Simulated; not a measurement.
## Geometry relaxation, with input and output: Si9Cl2O16 (part 1 of 2)

The run: geometry relaxation of Si9Cl2O16 (slab, 27 atoms in the cell). Method and program: DFT PBEsol, scalar-relativistic, plane waves, PAW, PAW set soft_1, no spin polarisation.

The structure derives from an entry of the Crystallography Open Database. The input holds or restrains some coordinates. It belongs to a series of runs on one base structure; here: end point B relaxed. Figures and captions count atoms from 1; the log counts them from 0 in places.

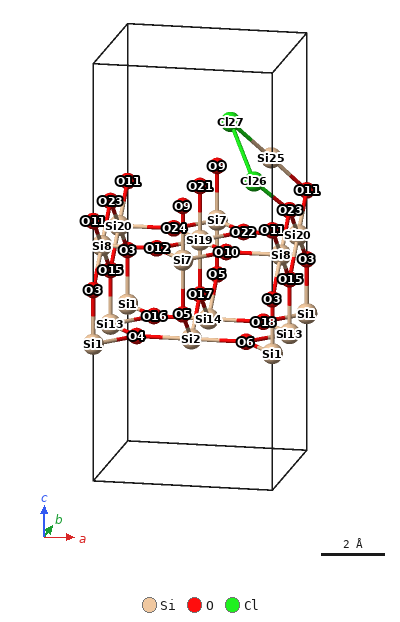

**Figure 1.** The starting structure (ball-and-stick view of the cell of the calculation, with the vacuum cut short, seen slightly off an axis; atoms are numbered from 1 in the order of the input). An atom can appear more than once, as a periodic image.

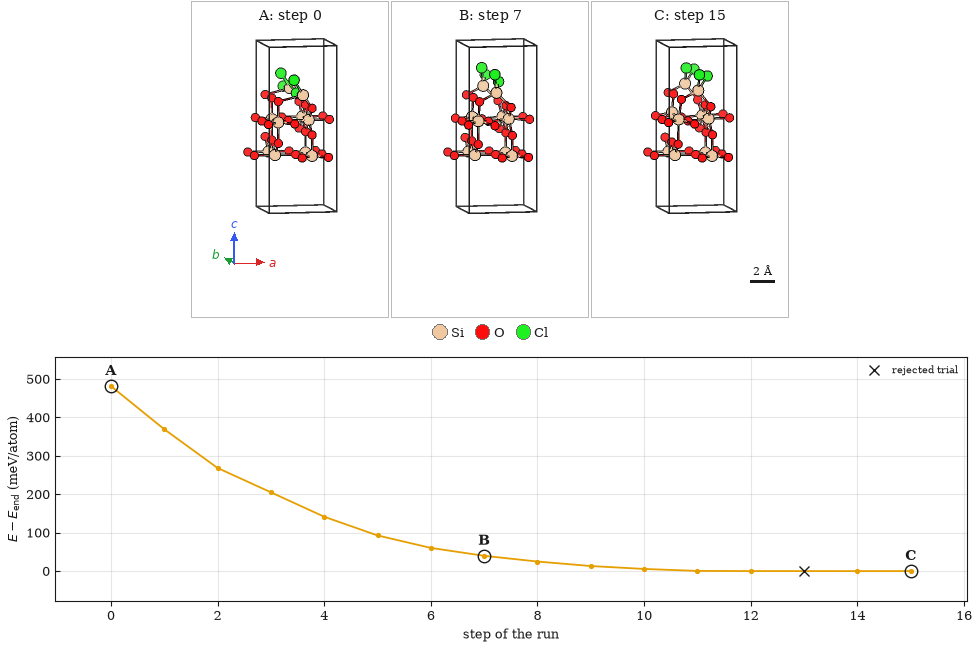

**Figure 2.** Frames of the restrained relaxation (ball-and-stick view of the cell of the calculation, with the vacuum cut short (origin shifted), with bonded neighbours outside it, seen slightly off an axis) above the curves, on which the letters mark them (the first geometry is step 0 here and step 1 in the log).

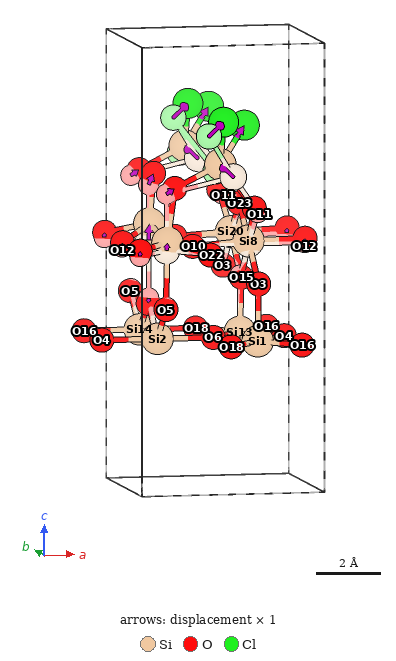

**Figure 3.** Start (faint) and end (solid) with the displacements as pink arrows, at true length (ball-and-stick view of the cell of the calculation, with the vacuum cut short (origin shifted), with bonded neighbours outside it, seen slightly off an axis). The energy falls by 482 meV per atom in 15 geometry steps. The largest force component left free by the constraints goes from 5.8 to 0.028 eV/Å. The line search rejected the trial step at point 13 (counted from 0) and went back. Cl26 moves most: 1.74 Å. By element the largest moves are Cl 1.74 Å, Si 1.02 Å, O 0.39 Å. The lattice vectors keep their values. Among the contacts that change: O23–Cl26 1.728 → 2.873 Å, O17–Si19 1.787 → 2.519 Å, Si25–Cl26 2.657 → 2.015 Å, O9–Si25 2.220 → 1.630 Å. New near contacts form: O9–Si25 (2.22 → 1.63 Å). Near contacts open: O17–Si19 (1.79 → 2.52 Å), O23–Cl26 (1.73 → 2.87 Å). Among the angles that change: O9–Si25–Cl26 65.8° → 135.0°, O11–Si25–Cl27 173.3° → 127.0°, O11–Si25–Cl26 58.7° → 97.9°. (Atoms are counted from 1 in the order of the input.)

The input and output of the run follow.

### The input
```yaml
crystal:
  lattice:
    - [5.846359, 0.0, 0.0]
    - [0.0, 5.308, 0.0]
    - [0.0, 0.0, 15.709827]
  atoms:
    - { symbol: Si, position: [0.0, 0.0, 0.06365442] }
    - { symbol: Si, position: [0.49999999, 0.25, 0.06365442] }
    - { symbol: O, position: [0.0, 0.0, 0.17738243] }
    - { symbol: O, position: [0.1944, 0.25, 0.06365442] }
    - { symbol: O, position: [0.49999999, 0.0, 0.13599973] }
    - { symbol: O, position: [0.80559998, 0.25, 0.06365442] }
    - { symbol: Si, position: [0.49999999, 0.0, 0.24972773] }
    - { symbol: Si, position: [0.0, 0.25, 0.24972773] }
    - { symbol: O, position: [0.49999999, 0.0, 0.36345573] }
    - { symbol: O, position: [0.69439998, 0.25, 0.24972773] }
    - { symbol: O, position: [0.0, 0.0, 0.32207303] }
    - { symbol: O, position: [0.30559999, 0.25, 0.24972773] }
    - { symbol: Si, position: [0.0, 0.5, 0.06365442] }
    - { symbol: Si, position: [0.49999999, 0.75, 0.06365442] }
    - { symbol: O, position: [0.0, 0.5, 0.17738243] }
    - { symbol: O, position: [0.1944, 0.75, 0.06365442] }
    - { symbol: O, position: [0.49999999, 0.5, 0.13599973] }
    - { symbol: O, position: [0.80559998, 0.75, 0.06365442] }
    - { symbol: Si, position: [0.49999999, 0.5, 0.24972773] }
    - { symbol: Si, position: [0.0, 0.75, 0.24972773] }
    - { symbol: O, position: [0.49999999, 0.5, 0.36345573] }
    - { symbol: O, position: [0.69439998, 0.75, 0.24972773] }
    - { symbol: O, position: [0.0, 0.5, 0.32207303] }
    - { symbol: O, position: [0.30559999, 0.75, 0.24972773] }
    - { symbol: Si, position: [0.83333331, 0.83333333, 0.40101184] }
    - { symbol: Cl, position: [0.83333331, 0.33333333, 0.39337331] }
    - { symbol: Cl, position: [0.65306286, 0.5907398, 0.49318345] }
basis:
  ecutwfc: 420.0
kpoints:
  mp_grid: { grid: [2, 2, 1] }
hamiltonian:
  xc: pbesol
  pseudopotentials: { kind: paw, paw: { folder: soft_1 } }
scf:
  occupations: { method: fermi_dirac, width: 0.05 }
  lower_state_search: "off"
relax:
  f_tol: 0.03
  max_steps: 60
  adjacent_minimum: "off"
  constraints: [{ sites: [0, 1, 3, 5, 12, 13, 15, 17] }]
```

Launched with:
```bash
dft run input.yaml --threads 2 --pin off --max-ram 5120MiB --backend cpu --events-out ev --progress --plain --runs-dir out
```

### Log
```
Warning: [file] the record states the generating functional pbe (its physics header spells it `PBE`), which answers neither for hamiltonian.xc's functional nor for the pbesol family's — results may be inconsistent (PPs are generated against a specific XC)
Warning: [file] the record states the generating functional pbe (its physics header spells it `PBE`), which answers neither for hamiltonian.xc's functional nor for the pbesol family's — results may be inconsistent (PPs are generated against a specific XC)
Warning: [file] the record states the generating functional pbe (its physics header spells it `PBE`), which answers neither for hamiltonian.xc's functional nor for the pbesol family's — results may be inconsistent (PPs are generated against a specific XC)
Engine: dft, x86_64-unknown-linux-gnu
Pseudopotentials: kind: paw
Pseudopotential: Si, paw, valence charge 4, recommended cutoff 420 eV (normal), [file]
Pseudopotential: O, paw, valence charge 6, recommended cutoff 420 eV (normal), [file]
Pseudopotential: Cl, paw, valence charge 7, recommended cutoff 420 eV (normal), [file]
Functional definition: PBEsol
  exchange = pbesol_x
  correlation = pbesol_c
Crystal: 27 atoms, lattice volume = 487.515 Å³
Basis set: ecut = 420 eV, 9531 PW (Γ), exchange–correlation on 80×72×216 points (8 copies of the dense FFT grid, shifted against one another)
Bands: 100, of which v1, the nominal top of the filled ones, is band 73 counted from 1 (72 counted from 0)
Symmetry: 1 space group operations
Space group: P1 (ITA 1), of the structure as read, at distance tolerance 7.9e-5 Å
k-points: 4
Non-local potential: Si, projectors of the file, l = 0: 2, l = 1: 2, l = 2: 1
Non-local potential: O, projectors of the file, l = 0: 2, l = 1: 2, l = 2: 1
Non-local potential: Cl, projectors of the file, l = 0: 2, l = 1: 2, l = 2: 1
PAW form: soft (Blöchl's): semilocal exchange-correlation on the pseudo side does not see the compensation charge
PAW frozen core: Si, regenerated for the run's functional, and the local potential with it (the file was generated under x = pbe(κ = 0.804, μ = 0.2195149727645171), c = pbe(β = 0.06672455060314922))
PAW frozen core: O, regenerated for the run's functional, and the local potential with it (the file was generated under x = pbe(κ = 0.804, μ = 0.2195149727645171), c = pbe(β = 0.06672455060314922))
PAW frozen core: Cl, regenerated for the run's functional, and the local potential with it (the file was generated under x = pbe(κ = 0.804, μ = 0.2195149727645171), c = pbe(β = 0.06672455060314922))
PAW one-centre angular grid: Si, 110 points (default); XC on 64 Gauss nodes
PAW one-centre angular grid: O, 110 points (default); XC on 64 Gauss nodes
PAW one-centre angular grid: Cl, 110 points (default); XC on 64 Gauss nodes
Initial density: superposition of atomic densities (neutral atoms: chi_scale 0, normalization atom)
Initial wavefunctions: pseudopotential atomic-orbital guess
Functional: x = pbesol(κ = 0.804, μ = 0.12345679012345678), c = pbesol(β = 0.046)
SCF iter   1: F=—  HF=-16712.648321 eV  |F-HF|=—  |Δ(HF+E_count)|=         —  Δρ=1.24e-1  dr2=8.15e1  ethr=3.10e-3  ⟨swp⟩=8.5  Hψ=2255  notcnv=0  defer=46
preconditioner: auto → LDOS  [insulator: Δε(μ)=0.220 eV  Ē_g=17.316 eV  σ=0.050 eV  W_gap=0.80  n_scr=80 (ndim 8)  ℏωp=20.3 eV  f_vac=0.434  D(μ)=2.57/eV (n_scr^D=4)  ε∞_Penn≈2.4  β→1.0]
SCF iter   2: F=—  HF=-16795.859662 eV  |F-HF|=—  |Δ(HF+E_count)|=    8.32e1  Δρ=2.68e-1  dr2=1.41e3  ethr=3.10e-3  ⟨swp⟩=11.5  Hψ=1841  notcnv=0  defer=81  recentre
SCF iter   3: F=—  HF=-16697.886168 eV  |F-HF|=—  |Δ(HF+E_count)|=    9.80e1  Δρ=5.90e-2  dr2=4.12e1  ethr=3.10e-3  ⟨swp⟩=6.8  Hψ=1749  notcnv=0  defer=67
SCF iter   4: F=—  HF=-16692.322716 eV  |F-HF|=—  |Δ(HF+E_count)|=    5.56e0  Δρ=2.52e-2  dr2=1.13e1  ethr=3.10e-3  ⟨swp⟩=3.0  Hψ=772  notcnv=0  defer=82
SCF iter   5: F=—  HF=-16691.158420 eV  |F-HF|=—  |Δ(HF+E_count)|=    1.16e0  Δρ=1.51e-2  dr2=1.94e0  ethr=3.10e-3  ⟨swp⟩=4.5  Hψ=519  notcnv=0  defer=69
SCF iter   6: F=—  HF=-16690.941155 eV  |F-HF|=—  |Δ(HF+E_count)|=   2.17e-1  Δρ=1.87e-2  dr2=3.74e0  ethr=1.33e-3  ⟨swp⟩=2.8  Hψ=523  notcnv=0  defer=69
SCF iter   7: F=—  HF=-16691.198882 eV  |F-HF|=—  |Δ(HF+E_count)|=   2.58e-1  Δρ=2.52e-2  dr2=6.65e0  ethr=1.33e-3  ⟨swp⟩=5.5  Hψ=752  notcnv=0  defer=66
SCF iter   8: F=—  HF=-16690.955446 eV  |F-HF|=—  |Δ(HF+E_count)|=   2.43e-1  Δρ=1.74e-2  dr2=3.55e0  ethr=1.33e-3  ⟨swp⟩=1.8  Hψ=435  notcnv=0  defer=71
SCF iter   9: F=—  HF=-16690.812179 eV  |F-HF|=—  |Δ(HF+E_count)|=   1.43e-1  Δρ=5.17e-3  dr2=2.62e-1  ethr=1.33e-3  ⟨swp⟩=1.5  Hψ=331  notcnv=0  defer=71
SCF iter  10: F=—  HF=-16690.801664 eV  |F-HF|=—  |Δ(HF+E_count)|=   1.05e-2  Δρ=1.26e-3  dr2=1.37e-2  ethr=1.80e-4  ⟨swp⟩=3.5  Hψ=501  notcnv=0  defer=70
SCF iter  11: F=—  HF=-16690.800068 eV  |F-HF|=—  |Δ(HF+E_count)|=   1.60e-3  Δρ=9.00e-4  dr2=6.81e-3  ethr=9.41e-6  ⟨swp⟩=2.0  Hψ=616  notcnv=0  defer=70
SCF iter  12: F=—  HF=-16690.799878 eV  |F-HF|=—  |Δ(HF+E_count)|=   1.89e-4  Δρ=5.89e-4  dr2=1.65e-3  ethr=4.66e-6  ⟨swp⟩=1.5  Hψ=332  notcnv=0  defer=70
SCF iter  13: F=—  HF=-16690.799788 eV  |F-HF|=—  |Δ(HF+E_count)|=   9.01e-5  Δρ=2.21e-4  dr2=3.72e-4  ethr=1.13e-6  ⟨swp⟩=2.0  Hψ=513  notcnv=0  defer=70
SCF iter  14: F=—  HF=-16690.799795 eV  |F-HF|=—  |Δ(HF+E_count)|=   7.16e-6  Δρ=1.46e-4  dr2=1.67e-4  ethr=2.55e-7  ⟨swp⟩=1.8  Hψ=392  notcnv=0  defer=70
SCF iter  15: F=—  HF=-16690.799790 eV  |F-HF|=—  |Δ(HF+E_count)|=   5.49e-6  Δρ=9.02e-5  dr2=8.50e-5  ethr=1.14e-7  ⟨swp⟩=1.8  Hψ=443  notcnv=0  defer=70
SCF iter  16: F=-16690.799782 eV  HF=-16690.799786 eV  |F-HF|=3.95e-6  |Δ(HF+E_count)|=   3.98e-6  Δρ=2.28e-5  dr2=5.44e-6  ethr=1.54e-8  ⟨swp⟩=4.0  Hψ=1455  notcnv=0
SCF 1 converged in 16 iterations: F = -16690.799782 eV  dr2 = 5.44e-6
  greatest PAW one-centre occupation: 0.941 electrons in one spin orbital (limit 2), on the Cl atom at site 25 (counted from 0), in its partial waves of l = 0
relax step   1: F+E_penalty+E_count = -16690.79978197 eV  Δ(F+E_penalty+E_count) = +0.000e0 eV  max|allowed force component| = 5.837e0 eV/Å  Δτ_max = 0.0000 Å  (16 SCF iters, dr2 threshold 2.25e-5 eV, accepted)
Initial density: handed on by an earlier stage of this run
Initial wavefunctions: those handed on with the density
iter 1 solved again at ethr=1.74e-3 eV; its pass at ethr=3.10e-3 eV (dr2=2.54e0 eV) is discarded
SCF iter   1: F=—  HF=-16694.037416 eV  |F-HF|=—  |Δ(HF+E_count)|=         —  Δρ=1.52e-2  dr2=2.47e0  ethr=1.74e-3  ⟨swp⟩=1.0  Hψ=1691  notcnv=0  defer=49
preconditioner: auto → LDOS  [metal: Δε(μ)=0.015 eV  Ē_g=15.540 eV  σ=0.050 eV  W_gap=0.07  n_scr=80 (ndim 8)  ℏωp=20.3 eV  f_vac=0.440  D(μ)=8.96/eV (n_scr^D=56)  β→1.0]
SCF iter   2: F=—  HF=-16693.857279 eV  |F-HF|=—  |Δ(HF+E_count)|=   1.80e-1  Δρ=7.37e-3  dr2=3.37e-1  ethr=1.69e-3  ⟨swp⟩=4.0  Hψ=607  notcnv=0  defer=50
SCF iter   3: F=—  HF=-16693.838995 eV  |F-HF|=—  |Δ(HF+E_count)|=   1.83e-2  Δρ=3.16e-3  dr2=1.14e-1  ethr=2.31e-4  ⟨swp⟩=3.5  Hψ=759  notcnv=0  defer=65
SCF iter   4: F=—  HF=-16693.830726 eV  |F-HF|=—  |Δ(HF+E_count)|=   8.27e-3  Δρ=1.36e-3  dr2=1.28e-2  ethr=7.82e-5  ⟨swp⟩=3.0  Hψ=599  notcnv=0  defer=65
SCF iter   5: F=—  HF=-16693.829805 eV  |F-HF|=—  |Δ(HF+E_count)|=   9.21e-4  Δρ=6.20e-4  dr2=2.67e-3  ethr=8.80e-6  ⟨swp⟩=2.0  Hψ=399  notcnv=0  defer=65
[...]
  greatest PAW one-centre occupation: 0.938 electrons in one spin orbital (limit 2), on the Cl atom at site 25 (counted from 0), in its partial waves of l = 0
relax step   2: F+E_penalty+E_count = -16693.82976196 eV  Δ(F+E_penalty+E_count) = -3.030e0 eV  max|allowed force component| = 4.745e0 eV/Å  Δτ_max = 0.1949 Å  (9 SCF iters, dr2 threshold 1.00e-4 eV, accepted)
preconditioner: auto → LDOS  [insulator: Δε(μ)=0.133 eV  Ē_g=15.533 eV  σ=0.050 eV  W_gap=0.58  n_scr=80 (ndim 8)  ℏωp=20.3 eV  f_vac=0.440  D(μ)=5.37/eV (n_scr^D=22)  ε∞_Penn≈2.7  β→1.0]
  greatest PAW one-centre occupation: 0.935 electrons in one spin orbital (limit 2), on the Cl atom at site 25 (counted from 0), in its partial waves of l = 0
relax step   3: F+E_penalty+E_count = -16696.55375889 eV  Δ(F+E_penalty+E_count) = -2.724e0 eV  max|allowed force component| = 4.092e0 eV/Å  Δτ_max = 0.1951 Å  (9 SCF iters, dr2 threshold 1.00e-4 eV, accepted)
preconditioner: auto → LDOS  [metal: Δε(μ)=0.057 eV  Ē_g=15.562 eV  σ=0.050 eV  W_gap=0.26  n_scr=80 (ndim 8)  ℏωp=20.3 eV  f_vac=0.439  D(μ)=9.84/eV (n_scr^D=56)  β→1.0]
  greatest PAW one-centre occupation: 0.930 electrons in one spin orbital (limit 2), on the Cl atom at site 25 (counted from 0), in its partial waves of l = 0
relax step   4: F+E_penalty+E_count = -16698.26289950 eV  Δ(F+E_penalty+E_count) = -1.709e0 eV  max|allowed force component| = 3.819e0 eV/Å  Δτ_max = 0.1907 Å  (13 SCF iters, dr2 threshold 1.00e-4 eV, accepted)
preconditioner: auto → LDOS  [metal: Δε(μ)=0.013 eV  Ē_g=15.456 eV  σ=0.050 eV  W_gap=0.06  n_scr=80 (ndim 8)  ℏωp=20.3 eV  f_vac=0.436  D(μ)=11.70/eV (n_scr^D=74)  β→1.0]
  greatest PAW one-centre occupation: 0.921 electrons in one spin orbital (limit 2), on the Cl atom at site 25 (counted from 0), in its partial waves of l = 0
relax step   5: F+E_penalty+E_count = -16699.97973189 eV  Δ(F+E_penalty+E_count) = -1.717e0 eV  max|allowed force component| = 2.770e0 eV/Å  Δτ_max = 0.1949 Å  (12 SCF iters, dr2 threshold 1.00e-4 eV, accepted)
preconditioner: auto → LDOS  [metal: Δε(μ)=0.005 eV  Ē_g=15.421 eV  σ=0.050 eV  W_gap=0.02  n_scr=80 (ndim 8)  ℏωp=20.3 eV  f_vac=0.436  D(μ)=11.80/eV (n_scr^D=74)  β→1.0]
  greatest PAW one-centre occupation: 0.915 electrons in one spin orbital (limit 2), on the Cl atom at site 25 (counted from 0), in its partial waves of l = 0
relax step   6: F+E_penalty+E_count = -16701.29535700 eV  Δ(F+E_penalty+E_count) = -1.316e0 eV  max|allowed force component| = 2.569e0 eV/Å  Δτ_max = 0.1910 Å  (12 SCF iters, dr2 threshold 1.00e-4 eV, accepted)
preconditioner: auto → LDOS  [metal: Δε(μ)=0.042 eV  Ē_g=15.416 eV  σ=0.050 eV  W_gap=0.21  n_scr=80 (ndim 8)  ℏωp=20.3 eV  f_vac=0.435  D(μ)=10.43/eV (n_scr^D=60)  β→1.0]
  greatest PAW one-centre occupation: 0.911 electrons in one spin orbital (limit 2), on the Cl atom at site 25 (counted from 0), in its partial waves of l = 0
relax step   7: F+E_penalty+E_count = -16702.17041382 eV  Δ(F+E_penalty+E_count) = -8.751e-1 eV  max|allowed force component| = 1.985e0 eV/Å  Δτ_max = 0.1952 Å  (11 SCF iters, dr2 threshold 1.00e-4 eV, accepted)
preconditioner: auto → LDOS  [metal: Δε(μ)=0.025 eV  Ē_g=15.396 eV  σ=0.050 eV  W_gap=0.13  n_scr=80 (ndim 8)  ℏωp=20.3 eV  f_vac=0.432  D(μ)=10.37/eV (n_scr^D=60)  β→1.0]
  greatest PAW one-centre occupation: 0.910 electrons in one spin orbital (limit 2), on the Cl atom at site 25 (counted from 0), in its partial waves of l = 0
relax step   8: F+E_penalty+E_count = -16702.72656318 eV  Δ(F+E_penalty+E_count) = -5.561e-1 eV  max|allowed force component| = 1.335e0 eV/Å  Δτ_max = 0.2000 Å  (8 SCF iters, dr2 threshold 1.00e-4 eV, accepted)
preconditioner: auto → LDOS  [metal: Δε(μ)=0.009 eV  Ē_g=15.398 eV  σ=0.050 eV  W_gap=0.05  n_scr=80 (ndim 8)  ℏωp=20.3 eV  f_vac=0.428  D(μ)=10.64/eV (n_scr^D=60)  β→1.0]
  greatest PAW one-centre occupation: 0.909 electrons in one spin orbital (limit 2), on the Cl atom at site 25 (counted from 0), in its partial waves of l = 0
relax step   9: F+E_penalty+E_count = -16703.12950117 eV  Δ(F+E_penalty+E_count) = -4.029e-1 eV  max|allowed force component| = 9.392e-1 eV/Å  Δτ_max = 0.2000 Å  (10 SCF iters, dr2 threshold 1.00e-4 eV, accepted)
preconditioner: auto → LDOS  [metal: Δε(μ)=0.049 eV  Ē_g=15.373 eV  σ=0.050 eV  W_gap=0.23  n_scr=80 (ndim 8)  ℏωp=20.3 eV  f_vac=0.424  D(μ)=10.72/eV (n_scr^D=64)  β→1.0]
  greatest PAW one-centre occupation: 0.908 electrons in one spin orbital (limit 2), on the Cl atom at site 25 (counted from 0), in its partial waves of l = 0
relax step  10: F+E_penalty+E_count = -16703.44475121 eV  Δ(F+E_penalty+E_count) = -3.153e-1 eV  max|allowed force component| = 5.273e-1 eV/Å  Δτ_max = 0.1946 Å  (10 SCF iters, dr2 threshold 1.00e-4 eV, accepted)
preconditioner: auto → LDOS  [metal: Δε(μ)=0.012 eV  Ē_g=15.373 eV  σ=0.050 eV  W_gap=0.06  n_scr=80 (ndim 8)  ℏωp=20.3 eV  f_vac=0.420  D(μ)=9.58/eV (n_scr^D=56)  β→1.0]
  greatest PAW one-centre occupation: 0.907 electrons in one spin orbital (limit 2), on the Cl atom at site 25 (counted from 0), in its partial waves of l = 0
relax step  11: F+E_penalty+E_count = -16703.64948105 eV  Δ(F+E_penalty+E_count) = -2.047e-1 eV  max|allowed force component| = 3.479e-1 eV/Å  Δτ_max = 0.2000 Å  (10 SCF iters, dr2 threshold 8.77e-5 eV, accepted)
preconditioner: auto → LDOS  [metal: Δε(μ)=0.102 eV  Ē_g=15.354 eV  σ=0.050 eV  W_gap=0.39  n_scr=80 (ndim 8)  ℏωp=20.3 eV  f_vac=0.414  D(μ)=8.26/eV (n_scr^D=48)  β→1.0]
relax step  12: F+E_penalty+E_count = -16703.78886987 eV  Δ(F+E_penalty+E_count) = -1.394e-1 eV  max|allowed force component| = 1.921e-1 eV/Å  Δτ_max = 0.2000 Å  (11 SCF iters, dr2 threshold 3.82e-5 eV, accepted)
preconditioner: auto → LDOS  [insulator: Δε(μ)=0.155 eV  Ē_g=15.278 eV  σ=0.050 eV  W_gap=0.55  n_scr=80 (ndim 8)  ℏωp=20.3 eV  f_vac=0.413  D(μ)=9.41/eV (n_scr^D=56)  ε∞_Penn≈2.8  β→1.0]
  greatest PAW one-centre occupation: 0.906 electrons in one spin orbital (limit 2), on the Cl atom at site 25 (counted from 0), in its partial waves of l = 0
relax step  13: F+E_penalty+E_count = -16703.79829507 eV  Δ(F+E_penalty+E_count) = -9.425e-3 eV  max|allowed force component| = 1.569e-1 eV/Å  Δτ_max = 0.1167 Å  (7 SCF iters, dr2 threshold 1.12e-5 eV, accepted)
preconditioner: auto → LDOS  [metal: Δε(μ)=0.111 eV  Ē_g=15.272 eV  σ=0.050 eV  W_gap=0.47  n_scr=80 (ndim 8)  ℏωp=20.3 eV  f_vac=0.412  D(μ)=10.71/eV (n_scr^D=64)  β→1.0]
relax step  14: F+E_penalty+E_count = -16703.79205839 eV  Δ(F+E_penalty+E_count) = +6.237e-3 eV  max|allowed force component| = 3.016e-1 eV/Å  Δτ_max = 0.0574 Å  (10 SCF iters, dr2 threshold 7.51e-6 eV, rejected (line search))
preconditioner: auto → LDOS  [metal: Δε(μ)=0.126 eV  Ē_g=15.296 eV  σ=0.050 eV  W_gap=0.46  n_scr=80 (ndim 8)  ℏωp=20.3 eV  f_vac=0.412  D(μ)=8.90/eV (n_scr^D=56)  β→1.0]
```

The PBEsol relaxation behind this (27 atoms in its input) took 2.7 min on 2 threads of Intel Xeon Platinum 8259CL (Skylake/Cascade Lake), with a peak memory of 0.92 GiB. The host was shared, and the program was a development build.
